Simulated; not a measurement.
**Single-point calculation, with input and output: Al**

The run: single-point calculation of Al (slab, 6 atoms in the cell). Method and program: DFT PBE, scalar-relativistic, plane waves, PAW, no spin polarisation.

The structure derives from an entry of the Crystallography Open Database. It belongs to a series of runs on one base structure; here: the film alone at its places in the stack. Figures and captions count atoms from 1; the log counts them from 0 in places.

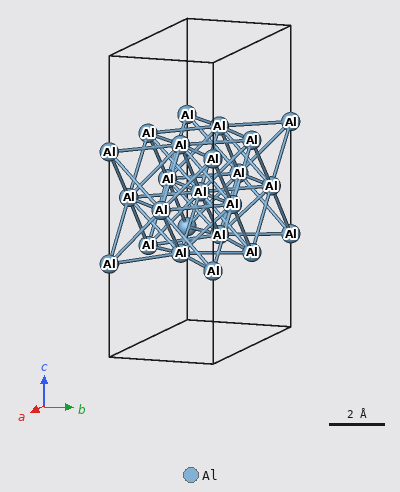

Figure 1. The input geometry (ball-and-stick view of the 2 × 1 repeat of the cell, with the vacuum cut short, seen slightly off an axis). Near neighbours in the crystal (not all of them lie inside the picture): Al has 8 Al at 2.81 to 2.95 Å; Al has 12 Al at 2.81 to 2.95 Å.

The input
```yaml
crystal:
  lattice:
    - [4.0626003656, 0.0, 0.0]
    - [0.0, 4.0626003656, 0.0]
    - [0.0, 0.0, 28.7128883116]
  atoms:
    - { symbol: Al, position: [0.5029717566, 0.5, 0.5998225236] }
    - { symbol: Al, position: [0.0029203614, 0.0, 0.5932717554] }
    - { symbol: Al, position: [0.0035591768, 0.5, 0.6674969831] }
    - { symbol: Al, position: [0.5038598131, 0.0, 0.6676558685] }
    - { symbol: Al, position: [0.5043594217, 0.5, 0.7408072241] }
    - { symbol: Al, position: [0.0049077161, 0.0, 0.7389946078] }
basis:
  ecutwfc: 420
kpoints:
  mp_grid: { grid: [9, 9, 1] }
hamiltonian:
  xc: pbe
scf:
  occupations: { method: gaussian, width: 0.1 }
output:
  forces: true
  stress: true
  eigenvalues: true
efield:
  axis: 3
  dipole_correction: true
  ramp_width: 0.04
```

Launched with:
```bash
dft run input.yaml --threads 4 --pin off --max-ram 10240MiB --backend cpu --events-out ev --progress --plain --runs-dir out
```

The program's output
```
Engine: dft, aarch64-unknown-linux-gnu
Pseudopotentials: kind: paw
Pseudopotential: Al, paw, valence charge 3, recommended cutoff 420 eV (normal), Al.paw
Functional definition: PBE
  parameter kappa = 0.804
  parameter beta = 0.06672455060314922
  exchange = pbe_x(kappa = kappa, mu = beta*pi^2/3)
  correlation = pbe_c(beta = beta)
Crystal: 6 atoms, lattice volume = 473.898 Å³
Basis set: ecut = 420 eV, 9303 PW (Γ), exchange–correlation on 60×60×384 points (8 copies of the dense FFT grid, shifted against one another)
Bands: 15, of which v1, the nominal top of the filled ones, is band 9 counted from 1 (8 counted from 0)
Symmetry: 2 space group operations
Space group: Pm (ITA 6), of the structure as read, at distance tolerance 7.8e-5 Å
k-points: 25 of 81 (time reversal used)
Non-local potential: Al, projectors of the file, l = 0: 2, l = 1: 2, l = 2: 1
PAW form: soft (Blöchl's): semilocal exchange-correlation on the pseudo side does not see the compensation charge
PAW one-centre angular grid: Al, 110 points (default); XC on 64 Gauss nodes
Initial density: superposition of atomic densities (neutral atoms: chi_scale 0, normalization atom), corrected by the library's trained network
Initial wavefunctions: pseudopotential atomic-orbital guess
Functional: x = pbe(κ = 0.804, μ = 0.2195149727645171), c = pbe(β = 0.06672455060314922)
SCF iter   1: F=—  HF=-3223.059433 eV  |F-HF|=—  |Δ(HF+E_count)|=         —  Δρ=7.81e-4  dr2=6.16e-3  ethr=1.77e-3  p=-0.001 e·Å  D=-3.11e-4 V/Å  ΔV_dip=0.01 eV  dr2_dipole=2.43e-6  V_vac-E_F(+/−)=4.18/4.17 eV  ⟨swp⟩=9.4  Hψ=2969  notcnv=0
efield: sawtooth ramp at fractional position 0.1470 (placed from the atoms, in the widest stretch of the axis that holds none; the zero of the levels goes with the place), width 0.0400; the density the first Hamiltonian is built on has a dipole p = -0.001 e·Å; the dipole correction subtracts the counter field D = -3.11e-4 V/Å, which shifts the + side's vacuum level by +0.01 eV against the − side's; the planar-averaged density in the ramp window peaks in size at 1.4e-6 e/Å³
preconditioner: auto → LDOS  [metal: Δε(μ)=0.084 eV  Ē_g=5.840 eV  σ=0.100 eV  W_gap=0.45  n_scr=26 (ndim 8)  ℏωp=7.2 eV  f_vac=0.666  D(μ)=2.06/eV (n_scr^D=8)  β→1.0]
SCF iter   2: F=—  HF=-3223.058616 eV  |F-HF|=—  |Δ(HF+E_count)|=   8.17e-4  Δρ=1.60e-4  dr2=1.97e-4  ethr=3.42e-5  p=0.000 e·Å  D=4.49e-5 V/Å  ΔV_dip=-0.00 eV  dr2_dipole=9.07e-7  V_vac-E_F(+/−)=4.39/4.40 eV  ⟨swp⟩=2.3  Hψ=852  notcnv=0  defer=2
SCF iter   3: F=—  HF=-3223.058757 eV  |F-HF|=—  |Δ(HF+E_count)|=   1.40e-4  Δρ=5.35e-5  dr2=6.69e-5  ethr=1.09e-6  p=-0.000 e·Å  D=-1.53e-5 V/Å  ΔV_dip=0.00 eV  dr2_dipole=9.18e-7  V_vac-E_F(+/−)=4.41/4.41 eV  ⟨swp⟩=2.2  Hψ=576  notcnv=0  defer=2
SCF iter   4: F=—  HF=-3223.058814 eV  |F-HF|=—  |Δ(HF+E_count)|=   5.71e-5  Δρ=1.02e-5  dr2=1.09e-6  ethr=3.72e-7  p=0.000 e·Å  D=3.99e-5 V/Å  ΔV_dip=-0.00 eV  dr2_dipole=6.78e-9  V_vac-E_F(+/−)=4.41/4.41 eV  ⟨swp⟩=2.8  Hψ=588  notcnv=0  defer=2
SCF iter   5: F=—  HF=-3223.058815 eV  |F-HF|=—  |Δ(HF+E_count)|=   1.17e-6  Δρ=3.00e-6  dr2=1.33e-7  ethr=6.05e-9  p=0.000 e·Å  D=4.67e-5 V/Å  ΔV_dip=-0.00 eV  dr2_dipole=4.39e-10  V_vac-E_F(+/−)=4.41/4.41 eV  ⟨swp⟩=2.4  Hψ=607  notcnv=0  defer=2
SCF iter   6: F=-3223.058815 eV  HF=-3223.058815 eV  |F-HF|=2.11e-8  |Δ(HF+E_count)|=   2.38e-7  Δρ=7.30e-7  dr2=8.06e-9  ethr=5.56e-10  p=0.000 e·Å  D=5.19e-5 V/Å  ΔV_dip=-0.00 eV  dr2_dipole=1.79e-10  V_vac-E_F(+/−)=4.41/4.42 eV  ⟨swp⟩=11.8  Hψ=2130  notcnv=0
SCF 1 converged in 6 iterations: F = -3223.058815 eV  dr2 = 8.06e-9
  greatest PAW one-centre occupation: 0.489 electrons in one spin orbital (limit 2), on the Al atom at site 1 (counted from 0), in its partial waves of l = 0
SCF converged after 6 iterations
Free energy (F): -3223.058815 eV
Harris-Foulkes:  -3223.058815 eV  (|F-HF|=2.11e-8)
Internal energy: -3223.048199 eV  (E = F + TS)
E sigma→0 (E₀):  -3223.053507 eV
Entropy (-TS):   -0.010616 eV (-1.769 meV/atom)
Fermi energy:    -1.777060 eV
Dipole field:    D = 0.000064 V/Å  (p = 0.000166 e·Å, saw-weighted, corrected)
Work function:   Φ+ = 4.4140 eV   Φ− = 4.4158 eV
Levels:          The Fermi level and band energies are counted from a zero that moves with the ramp; work functions are not
--- Per-component energies (eV) ---
  E_band       = -102.034236
  E_kinetic    = 124.722188
  E_local      = -5176.792677  (includes V_loc(G=0)·N_el)
  E_nonlocal   = 63.388196
  E_hartree    = 2536.558450
  E_xc         = -231.838257
  E_vxc        = -164.884559  (∫ρ·V_xc dr)
  E_paw        = -2803.510061  (= ΣΔE_a)
  E_vpaw       = -21.586947  (= ΣTr[D̂ρ^β])
  E_aug_tail   = -0.000012  (compensation charges beyond the density's cutoff)
  E_efield     = 0.000000  (sawtooth field / dipole correction)
  E_vefield    = -0.000032  (∫n·V_field dr)
  E_ewald      = 2264.423974
  E_smearing   = -0.010616  (= −TS)
  E_closure    = 0.000000  (closes the sum)
  Σ components = -3223.058815   (vs F -3223.058815, Δ=0.00e0)
--- Forces (eV/Å), atoms counted from 1 ---
  atom   1  Al     0.00274570     0.00000000    -0.35217601
  atom   2  Al     0.00132630     0.00000000     0.10855949
  atom   3  Al     0.00174587     0.00000000     0.12152130
  atom   4  Al    -0.00102819     0.00000000     0.10560186
  atom   5  Al     0.00268777     0.00000000    -0.04507036
  atom   6  Al    -0.00747731     0.00000000     0.06156351
  max |Σ_I F_I| component: 2.22e-7 eV/Å
--- Stress (GPa, compression-positive) ---
       -1.385297       0.000000      -0.006036
        0.000000      -1.387809       0.000000
       -0.006036       0.000000       0.163810
  P = ⅓ Tr σ = -0.8698 GPa (-8.698 kbar)
--- Band table (eV; the first three rows and the last of 25) ---
  k-point 0: bands = ["-11.9497", "-9.7622", "-6.5158", "-3.8722", "-3.8719", "-3.5442", "-2.6795", "-2.3316", "-1.8379", "-1.8378", "-0.4229", "-0.3137", "0.2330", "1.2027", "1.2028"]
  k-point 1: bands = ["-11.8396", "-9.6532", "-6.4081", "-5.1150", "-3.7708", "-3.4328", "-3.0147", "-2.4122", "-1.7369", "-1.0672", "-0.2732", "0.0466", "0.3438", "0.9852", "1.3013"]
  k-point 2: bands = ["-11.5097", "-9.3270", "-6.6602", "-6.0823", "-4.5309", "-3.4668", "-3.1228", "-2.0839", "-1.4335", "-1.3806", "-0.0145", "0.6196", "1.0363", "1.1077", "1.5960"]
  k-point 24: bands = ["-8.4701", "-7.5612", "-7.4389", "-6.5378", "-6.3217", "-5.4699", "-5.2582", "-4.4149", "-3.1562", "-2.5399", "-1.7133", "-1.1075", "-0.2989", "0.2200", "1.3727"]
```

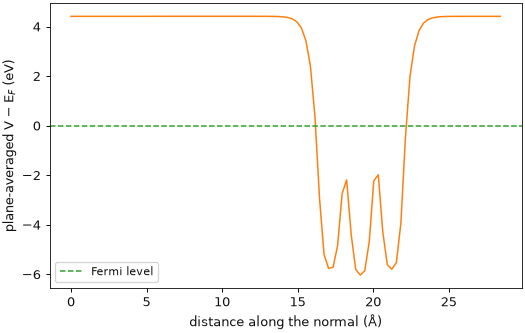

Figure 2. Plane average of the electrostatic potential energy of an electron across the cell, from the Fermi level. The vacuum level lies 4.41 eV above the Fermi level.

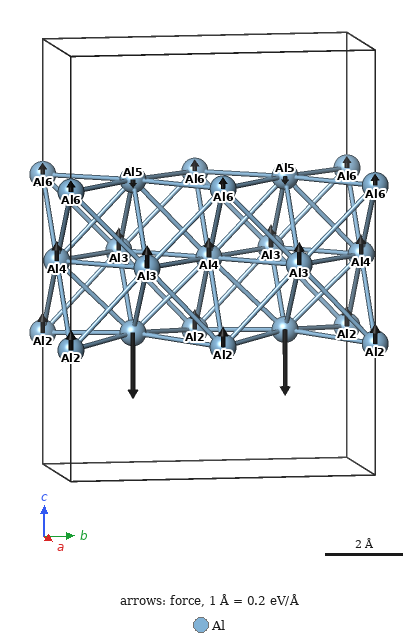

Figure 3. Forces on the atoms as black arrows (ball-and-stick view of the 1 × 2 repeat of the cell, with the vacuum cut short, seen slightly off an axis; atoms are numbered from 1 in the order of the input). The largest act on Al1 (0.35 eV/Å); Al3 (0.12 eV/Å); Al2 (0.11 eV/Å). The geometry is not a stationary point of this energy.

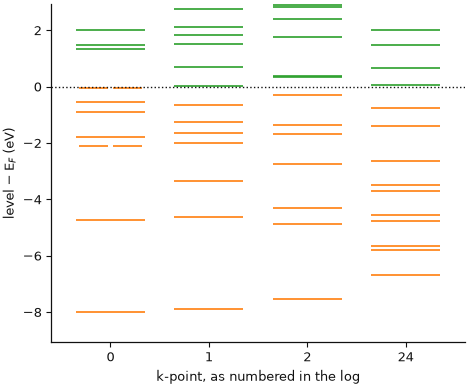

Figure 4. Kohn–Sham levels near the Fermi level (dotted) at the few k-points that the log prints; levels within 0.02 eV of each other stand side by side. The system is metallic on the full mesh.

Results in brief

- outcome: converged
- electrons treated: 18
- free energy: −3223.0588 eV
- work function, top face: 4.41 eV
- work function, bottom face: 4.42 eV
- Fermi energy: −1.777 eV
- gap on the k-point mesh: none (metallic)
- work function (upper face): 4.41 eV
- largest force (length of the vector): 0.352 eV/Å
- hardware: 4 threads of Arm Neoverse V2, 24 GiB of memory available, shared host
- wall time: 3.3 s (CPU time 13 s)
- peak memory: 0.64 GiB
